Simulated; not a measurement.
**Single-point calculation, with input and output: Zr₃Pb₃O₇**

System: Zr₃Pb₃O₇ (slab, 13 atoms in the cell).
Method: DFT, PBE, plane waves, PAW, no spin polarisation.

The structure derives from an entry of the Crystallography Open Database. Some settings of this run were made unusual or wrong on purpose. Figures and captions count atoms from 1; the log counts them from 0 in places.

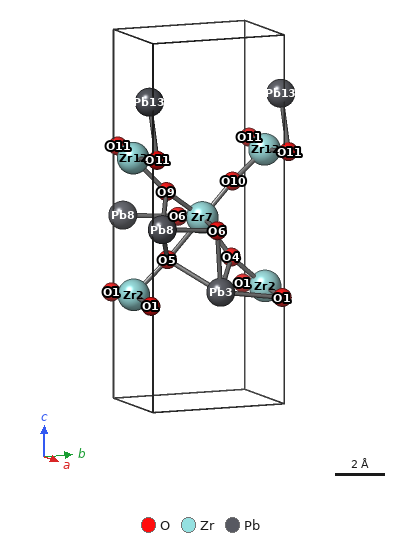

Figure 1. The input geometry (ball-and-stick view of the cell of the calculation, with the vacuum cut short, seen slightly off an axis; atoms are numbered from 1 in the order of the input). An atom can appear more than once, as a periodic image.

The input
```yaml
crystal:
  lattice:
    - [4.2450664948, 0.0, 0.0]
    - [-0.1103327811, 5.945433903, 0.0]
    - [0.0, 0.0, 23.2786556529]
  atoms:
    - { symbol: O, position: [0.020538955, 0.9784843294, 0.3651413607] }
    - { symbol: Zr, position: [0.4952562243, 0.0054307463, 0.3718945755] }
    - { symbol: Pb, position: [0.9349176309, 0.5357837388, 0.3795015342] }
    - { symbol: O, position: [0.5390663564, 0.7349145122, 0.429406978] }
    - { symbol: O, position: [0.5420874955, 0.2476228254, 0.4325918901] }
    - { symbol: O, position: [0.0077893643, 0.4879423562, 0.4928199133] }
    - { symbol: Zr, position: [0.4901253112, 0.5291273702, 0.5027476483] }
    - { symbol: Pb, position: [0.9593068277, 0.0834177368, 0.5001256839] }
    - { symbol: O, position: [0.5214836097, 0.2460397982, 0.5547401865] }
    - { symbol: O, position: [0.4980830135, 0.7561420544, 0.564897643] }
    - { symbol: O, position: [0.983199374, 1.0367399764, 0.6261804273] }
    - { symbol: Zr, position: [0.4542947908, 0.0134087542, 0.6167078616] }
    - { symbol: Pb, position: [0.880298295, 1.0084618742, 0.7288905574] }
basis:
  ecutwfc: 420
kpoints:
  mp_grid: { grid: [6, 5, 1] }
hamiltonian:
  xc: pbe
scf:
  occupations: { method: gaussian, width: 1.0 }
  max_iter: 50
output:
  forces: true
  eigenvalues: true
efield:
  axis: 3
  dipole_correction: true
  ramp_width: 0.04
```

Run as:
```bash
dft run input.yaml --threads 2 --pin off --max-ram 5120MiB --backend cpu --events-out ev --progress --plain --runs-dir out
```

Log
```
band count auto-derived: 88 (N_el = 120.0; filled up to band 60; 73 by the electrons, moments and atoms)
Engine: dft, aarch64-unknown-linux-gnu
Pseudopotentials: kind: paw
Pseudopotential: O, paw, valence charge 6, recommended cutoff 420 eV (normal), O.paw
Pseudopotential: Zr, paw, valence charge 12, recommended cutoff 420 eV (normal), Zr.paw
Pseudopotential: Pb, paw, valence charge 14, recommended cutoff 420 eV (normal), Pb.paw
Functional definition: PBE
  parameter kappa = 0.804
  parameter beta = 0.06672455060314922
  exchange = pbe_x(kappa = kappa, mu = beta*pi^2/3)
  correlation = pbe_c(beta = beta)
Crystal: 13 atoms, lattice volume = 587.524 Å³
Basis set: ecut = 420 eV, 11453 PW (Γ), exchange–correlation on 60×80×320 points (8 copies of the dense FFT grid, shifted against one another)
Bands: 88, of which v1, the nominal top of the filled ones, is band 60 counted from 1 (59 counted from 0)
Symmetry: 1 space group operations
Space group: P1 (ITA 1), of the structure as read, at distance tolerance 8.4e-5 Å
k-points: 16 of 30 (time reversal used)
Non-local potential: O, projectors of the file, l = 0: 2, l = 1: 2, l = 2: 1
Non-local potential: Zr, projectors of the file, l = 0: 3, l = 1: 2, l = 2: 2, l = 3: 2
Non-local potential: Pb, projectors of the file, l = 0: 2, l = 1: 2, l = 2: 2, l = 3: 2
PAW form: soft (Blöchl's): semilocal exchange-correlation on the pseudo side does not see the compensation charge
PAW one-centre angular grid: O, 110 points (default); XC on 64 Gauss nodes
PAW one-centre angular grid: Zr, 590 points (default); XC on 64 Gauss nodes
PAW one-centre angular grid: Pb, 590 points (default); XC on 64 Gauss nodes
Initial density: superposition of atomic densities (neutral atoms: chi_scale 0, normalization atom), corrected by the library's trained network
Initial wavefunctions: pseudopotential atomic-orbital guess
Functional: x = pbe(κ = 0.804, μ = 0.2195149727645171), c = pbe(β = 0.06672455060314922)
SCF iter   1: F=—  HF=-52252.111693 eV  |F-HF|=—  |Δ(HF+E_count)|=         —  Δρ=3.66e-3  dr2=4.92e-1  ethr=1.77e-3  p=-0.012 e·Å  D=-3.73e-3 V/Å  ΔV_dip=0.09 eV  dr2_dipole=1.94e-1  V_vac-E_F(+/−)=3.47/3.38 eV  ⟨swp⟩=6.4  Hψ=6163  notcnv=0
efield: sawtooth ramp at fractional position 0.0270 (placed from the atoms, in the widest stretch of the axis that holds none; the zero of the levels goes with the place), width 0.0400; the density the first Hamiltonian is built on has a dipole p = -0.012 e·Å; the dipole correction subtracts the counter field D = -3.73e-3 V/Å, which shifts the + side's vacuum level by +0.09 eV against the − side's; the planar-averaged density in the ramp window peaks in size at 7.6e-6 e/Å³
preconditioner: auto → LDOS  [metal: Δε(μ)=0.041 eV  Ē_g=14.119 eV  σ=1.000 eV  W_gap=0.02  n_scr=90 (ndim 8)  ℏωp=15.0 eV  f_vac=0.552  D(μ)=4.49/eV (n_scr^D=14)  β→1.0]
SCF iter   2: F=—  HF=-52252.098718 eV  |F-HF|=—  |Δ(HF+E_count)|=   1.30e-2  Δρ=4.01e-3  dr2=9.56e-2  ethr=4.10e-4  p=-0.026 e·Å  D=-7.94e-3 V/Å  ΔV_dip=0.18 eV  dr2_dipole=9.11e-6  V_vac-E_F(+/−)=3.50/3.31 eV  ⟨swp⟩=2.0  Hψ=1956  notcnv=0
SCF iter   3: F=—  HF=-52252.091434 eV  |F-HF|=—  |Δ(HF+E_count)|=   7.28e-3  Δρ=2.95e-3  dr2=5.20e-2  ethr=7.97e-5  p=-0.023 e·Å  D=-7.00e-3 V/Å  ΔV_dip=0.16 eV  dr2_dipole=1.78e-3  V_vac-E_F(+/−)=3.49/3.33 eV  ⟨swp⟩=2.0  Hψ=2112  notcnv=0
SCF iter   4: F=—  HF=-52252.082355 eV  |F-HF|=—  |Δ(HF+E_count)|=   9.08e-3  Δρ=8.01e-4  dr2=5.05e-3  ethr=4.33e-5  p=-0.022 e·Å  D=-6.90e-3 V/Å  ΔV_dip=0.16 eV  dr2_dipole=5.90e-4  V_vac-E_F(+/−)=3.50/3.34 eV  ⟨swp⟩=2.0  Hψ=2008  notcnv=0
SCF iter   5: F=—  HF=-52252.081691 eV  |F-HF|=—  |Δ(HF+E_count)|=   6.64e-4  Δρ=2.05e-4  dr2=5.06e-4  ethr=4.21e-6  p=-0.022 e·Å  D=-6.86e-3 V/Å  ΔV_dip=0.16 eV  dr2_dipole=6.84e-5  V_vac-E_F(+/−)=3.50/3.34 eV  ⟨swp⟩=2.0  Hψ=1815  notcnv=0
SCF iter   6: F=—  HF=-52252.081707 eV  |F-HF|=—  |Δ(HF+E_count)|=   1.63e-5  Δρ=6.85e-5  dr2=5.74e-5  ethr=4.22e-7  p=-0.022 e·Å  D=-6.70e-3 V/Å  ΔV_dip=0.16 eV  dr2_dipole=5.40e-8  V_vac-E_F(+/−)=3.50/3.34 eV  ⟨swp⟩=2.0  Hψ=2146  notcnv=0
SCF iter   7: F=—  HF=-52252.081570 eV  |F-HF|=—  |Δ(HF+E_count)|=   1.38e-4  Δρ=3.40e-5  dr2=1.03e-5  ethr=4.78e-8  p=-0.021 e·Å  D=-6.51e-3 V/Å  ΔV_dip=0.15 eV  dr2_dipole=4.45e-7  V_vac-E_F(+/−)=3.50/3.35 eV  ⟨swp⟩=2.0  Hψ=2229  notcnv=0
SCF iter   8: F=—  HF=-52252.081571 eV  |F-HF|=—  |Δ(HF+E_count)|=   1.44e-6  Δρ=1.29e-5  dr2=1.34e-6  ethr=8.57e-9  p=-0.021 e·Å  D=-6.41e-3 V/Å  ΔV_dip=0.15 eV  dr2_dipole=1.90e-7  V_vac-E_F(+/−)=3.50/3.35 eV  ⟨swp⟩=2.0  Hψ=2067  notcnv=0
SCF iter   9: F=—  HF=-52252.081572 eV  |F-HF|=—  |Δ(HF+E_count)|=   4.46e-7  Δρ=4.47e-6  dr2=1.71e-7  ethr=1.12e-9  p=-0.021 e·Å  D=-6.37e-3 V/Å  ΔV_dip=0.15 eV  dr2_dipole=4.92e-8  V_vac-E_F(+/−)=3.50/3.35 eV  ⟨swp⟩=2.0  Hψ=1841  notcnv=0
SCF iter  10: F=-52252.081572 eV  HF=-52252.081572 eV  |F-HF|=2.05e-8  |Δ(HF+E_count)|=   4.83e-8  Δρ=2.32e-6  dr2=3.79e-8  ethr=8.33e-11  p=-0.021 e·Å  D=-6.35e-3 V/Å  ΔV_dip=0.15 eV  dr2_dipole=3.24e-9  V_vac-E_F(+/−)=3.50/3.35 eV  ⟨swp⟩=11.8  Hψ=6076  notcnv=0
SCF 1 converged in 10 iterations: F = -52252.081572 eV  dr2 = 3.79e-8
  greatest PAW one-centre occupation: 0.996 electrons in one spin orbital (limit 2), on the Zr atom at site 11 (counted from 0), in its partial waves of l = 0
```

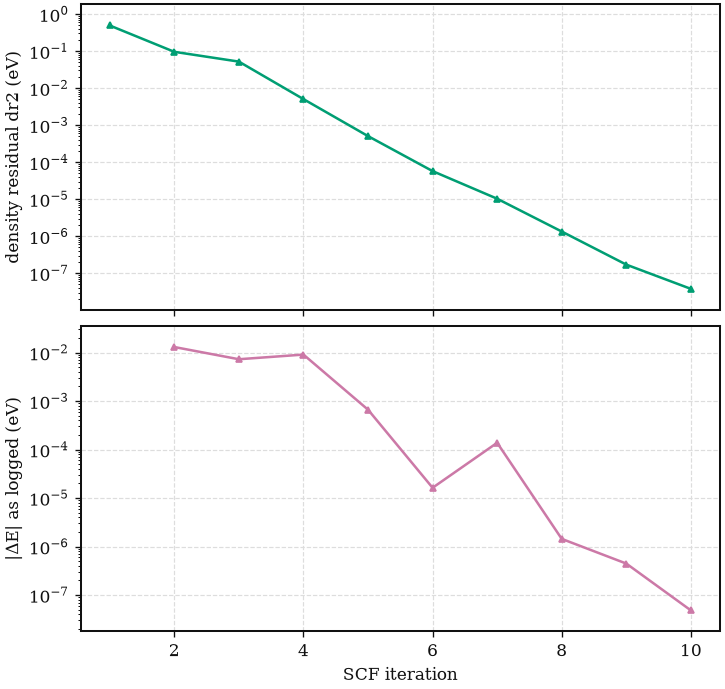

Figure 2. Convergence of the self-consistent field: density residual dr2 and size of the energy change against the SCF iteration. The residual falls at every step.

```
SCF converged after 10 iterations
Free energy (F): -52252.081572 eV
Harris-Foulkes:  -52252.081572 eV  (|F-HF|=2.05e-8)
Internal energy: -52249.859062 eV  (E = F + TS)
E sigma→0 (E₀):  -52250.970317 eV
Entropy (-TS):   -2.222510 eV (-170.962 meV/atom)
Fermi energy:    2.070825 eV
Dipole field:    D = -0.006302 V/Å  (p = -0.020461 e·Å, saw-weighted, corrected)
Work function:   Φ+ = 3.4972 eV   Φ− = 3.3505 eV
Levels:          The Fermi level and band energies are counted from a zero that moves with the ramp; work functions are not
--- Per-component energies (eV) ---
  E_band       = -1611.730991
  E_kinetic    = 3080.856406
  E_local      = -82791.524087  (includes V_loc(G=0)·N_el)
  E_nonlocal   = 1616.905489
  E_hartree    = 39795.296943
  E_xc         = -1661.852078
  E_vxc        = -1625.533301  (∫ρ·V_xc dr)
  E_paw        = -41176.825394  (= ΣΔE_a)
  E_vpaw       = -1482.391177  (= ΣTr[D̂ρ^β])
  E_aug_tail   = 0.017120  (compensation charges beyond the density's cutoff)
  E_efield     = 0.000064  (sawtooth field / dipole correction)
  E_vefield    = -0.649993  (∫n·V_field dr)
  E_ewald      = 28887.266474
  E_smearing   = -2.222510  (= −TS)
  E_closure    = -0.000000  (closes the sum)
  Σ components = -52252.081572   (vs F -52252.081572, Δ=0.00e0)
--- Forces (eV/Å), atoms counted from 1 ---
  atom   1  O     -0.07883499     0.10025603    -0.46830029
  atom   2  Zr     0.07034859     0.13571186     1.86059581
  atom   3  Pb     0.20452721    -0.33022084    -0.52817625
  atom   4  O     -0.17729548     0.87220634    -0.25683937
  atom   5  O     -0.10759530    -0.64900482    -0.52566538
  atom   6  O      0.05158675    -0.04669813    -0.03799894
  atom   7  Zr     0.04854294    -0.09803508    -0.15268974
  atom   8  Pb    -0.04106474     0.00079164    -0.16131673
  atom   9  O     -0.14874212    -0.16906867     0.19698687
  atom  10  O     -0.05865006     0.15574909     0.14405801
  atom  11  O     -0.02055900    -0.02717389     0.11798792
  atom  12  Zr     0.18802648     0.05871932    -0.23703103
  atom  13  Pb     0.06975553    -0.00321520     0.04828229
  max |Σ_I F_I| component: 1.07e-4 eV/Å
--- Band table (eV; the first three rows and the last of 16) ---
  k-point 0: bands = ["-48.3645", "-48.0760", "-47.9988", "-26.6018", "-26.5484", "-26.4813", "-26.3871", "-26.3547", "-26.2436", "-26.1892", "-26.1602", "-26.0608", "-17.4903", "-17.2284", "-17.0652", "-16.9644", "-16.8681", "-16.7778", "-16.3908", "-15.9646", "-15.9465", "-15.8866", "-15.7933", "-15.6857", "-15.6084", "-15.5846", "-15.5529", "-15.4431", "-15.3931", "-15.1553", "-15.1121", "-15.0596", "-15.0307", "-14.9854", "-7.4253", "-6.7930", "-6.5376", "-4.2503", "-4.1496", "-3.5270", "-3.4427", "-3.3082", "-3.0902", "-3.0277", "-2.8754", "-2.6998", "-2.6243", "-2.4328", "-2.3043", "-2.0672", "-1.9870", "-1.9532", "-1.9026", "-1.7932", "-1.7051", "-1.6527", "-1.4290", "-1.3631", "2.0098", "2.2335", "2.4723", "2.6741", "2.8810", "3.1960", "3.3448", "3.5166", "3.6936", "3.8574", "4.0155", "4.1047", "4.4304", "4.6182", "4.6905", "4.8012", "4.9181", "5.2508", "5.2545", "5.5221", "5.6351", "5.6676", "5.9085", "6.1188", "6.3216", "6.6323", "6.8534", "7.1877", "7.4779", "8.0122"]
  k-point 1: bands = ["-48.3645", "-48.0759", "-47.9989", "-26.6025", "-26.5494", "-26.4785", "-26.3870", "-26.3641", "-26.2382", "-26.1876", "-26.1602", "-26.0606", "-17.4636", "-17.2234", "-17.0729", "-16.9537", "-16.8636", "-16.7833", "-16.3969", "-15.9652", "-15.9485", "-15.8877", "-15.7948", "-15.6910", "-15.6088", "-15.5847", "-15.5636", "-15.4525", "-15.3933", "-15.1553", "-15.1120", "-15.0595", "-15.0308", "-14.9854", "-7.4127", "-6.8885", "-6.5385", "-4.2781", "-4.1114", "-3.6003", "-3.4732", "-3.1719", "-3.0843", "-3.0226", "-2.8699", "-2.6221", "-2.5659", "-2.3280", "-2.2784", "-2.1045", "-1.9821", "-1.9534", "-1.8412", "-1.8002", "-1.7851", "-1.6399", "-1.5067", "-1.3132", "1.9062", "2.0915", "2.3155", "2.6208", "2.9666", "3.1743", "3.3447", "3.4965", "3.7032", "3.7615", "4.0444", "4.0990", "4.3535", "4.6048", "4.7910", "4.9520", "5.0347", "5.2079", "5.3117", "5.4830", "5.7031", "5.7957", "5.8852", "6.1466", "6.4785", "6.7489", "6.9457", "7.1528", "7.3417", "7.6957"]
  k-point 2: bands = ["-48.3645", "-48.0759", "-47.9989", "-26.6038", "-26.5504", "-26.4733", "-26.3881", "-26.3777", "-26.2303", "-26.1853", "-26.1602", "-26.0603", "-17.4162", "-17.2188", "-17.0732", "-16.9597", "-16.8361", "-16.8014", "-16.4067", "-15.9663", "-15.9512", "-15.8898", "-15.7995", "-15.6986", "-15.6094", "-15.5887", "-15.5791", "-15.4648", "-15.3943", "-15.1554", "-15.1119", "-15.0593", "-15.0308", "-14.9854", "-7.3596", "-7.0747", "-6.5333", "-4.3232", "-4.0342", "-3.6199", "-3.5031", "-3.1580", "-3.0374", "-2.9035", "-2.7830", "-2.5770", "-2.5114", "-2.3852", "-2.2424", "-2.1517", "-2.0055", "-1.9603", "-1.9391", "-1.8778", "-1.7971", "-1.6169", "-1.2695", "-1.1032", "1.6059", "1.9114", "2.1018", "2.3667", "3.0356", "3.1683", "3.4418", "3.5018", "3.6886", "3.7737", "3.9206", "4.0738", "4.3093", "4.6344", "4.9633", "4.9781", "5.1660", "5.2580", "5.4687", "5.5953", "5.7897", "5.8957", "6.0620", "6.2416", "6.4319", "6.6264", "6.9250", "6.9919", "7.2492", "7.4683"]
  k-point 15: bands = ["-48.3623", "-48.0736", "-47.9966", "-26.6155", "-26.5708", "-26.5233", "-26.4687", "-26.3760", "-26.3458", "-26.2789", "-26.2208", "-26.1466", "-17.3374", "-16.9774", "-16.8930", "-16.6778", "-16.3972", "-16.3080", "-16.1156", "-15.9355", "-15.9130", "-15.8437", "-15.7186", "-15.6553", "-15.6125", "-15.5363", "-15.4992", "-15.3821", "-15.3204", "-15.1561", "-15.1017", "-15.0478", "-15.0401", "-14.8986", "-7.6573", "-7.2213", "-6.1709", "-4.4287", "-4.3409", "-4.2410", "-4.2084", "-4.1278", "-3.9264", "-3.7774", "-3.4926", "-3.3602", "-3.1383", "-2.9509", "-2.7131", "-2.4765", "-2.3857", "-2.1615", "-2.0703", "-1.8496", "-1.6524", "-1.5738", "-1.2405", "-1.0934", "0.5061", "1.9340", "2.6270", "3.1332", "3.2968", "3.7442", "3.8292", "3.8655", "3.9727", "4.1624", "4.2468", "4.3428", "4.4650", "4.7435", "4.8271", "4.9834", "5.1607", "5.2597", "5.4918", "5.6711", "5.8945", "6.1413", "6.8513", "7.2356", "7.3531", "7.7400", "7.8310", "8.0374", "8.1414", "8.2172"]
```

What the run reported

- outcome: converged
- electrons treated: 120
- free energy: −52252.0816 eV
- Fermi energy: 2.071 eV
- gap on the k-point mesh: none (metallic)
- largest force (length of the vector): 1.867 eV/Å
- hardware: 2 threads of Arm Neoverse V2, 24 GiB of memory available, shared host
- wall time: 43 s (CPU time 86 s)
- peak memory: 1.2 GiB

A setting was made wrong on purpose: a smearing of electronvolts (`scf.occupations`). So wide a smearing fills empty bands and washes out gaps and moments. The program still converged, but the numbers can't be taken as results for the intended system.
